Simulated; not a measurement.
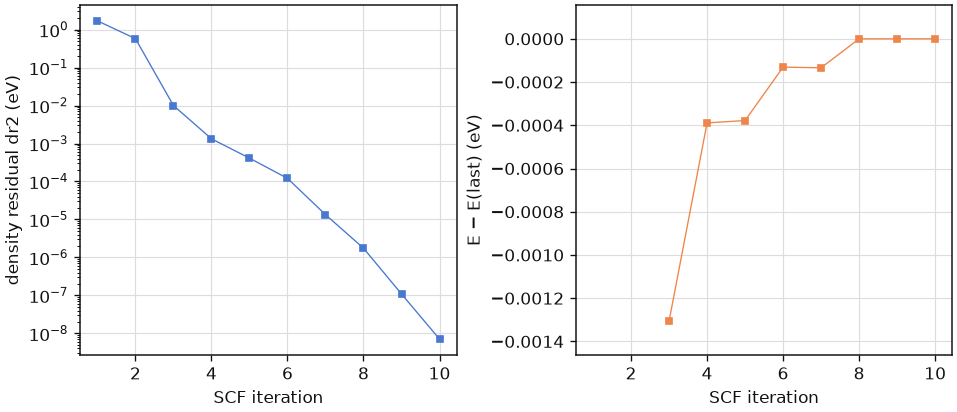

The plot shows the SCF iterations of a calculation: density residual dr2, Harris–Foulkes energy less its last value. The starting density is a sum of atomic densities corrected by a trained network. The first two energies lie far off the scale and aren't drawn.

ZnGe2N3 (6 atoms in the cell), run with an electronic-structure code.

```
crystal:
  lattice:
    - [3.4992777124, 0.0, 0.0]
    - [-1.7496388562, 3.0304633938, 0.0]
    - [0.0, 0.0, 7.2595088406]
  atoms:
    - { symbol: Zn, position: [0.0, 0.0, 0.5] }
    - { symbol: Ge, position: [0.6666666667, 0.3333333333, 0.809350272] }
    - { symbol: Ge, position: [0.6666666667, 0.3333333333, 0.190649728] }
    - { symbol: "N", position: [0.0, 0.0, 0.0] }
    - { symbol: "N", position: [0.3333333333, 0.6666666667, 0.5] }
    - { symbol: "N", position: [0.3333333333, 0.6666666667, 0.0] }
basis:
  ecutwfc: 420
kpoints:
  mp_grid: { grid: [12, 12, 6] }
hamiltonian:
  xc: pbe
scf:
  occupations: { method: methfessel_paxton, width: 5.0 }
  max_iter: 100
output:
  forces: true
  eigenvalues: true
  stress: true
```

Launched with:
```bash
dft run input.yaml --threads 1 --pin off --max-ram 2560MiB --backend cpu --events-out ev --progress --plain --runs-dir out
```

Did the calculation converge?

Converged, in 10 iterations. The residual falls at every step.

Is anything amiss with this input?

The input holds a fault (a smearing of electronvolts). The SCF closed all the same, which doesn't make the results meaningful for the real system.

Timing: the run behind this (6 atoms in its input) took 17 s of wall time on one thread of Intel Xeon 6975P-C (Granite Rapids), with a peak memory of 0.6 GiB. The host was shared, so the time is rough. The program was a development build.
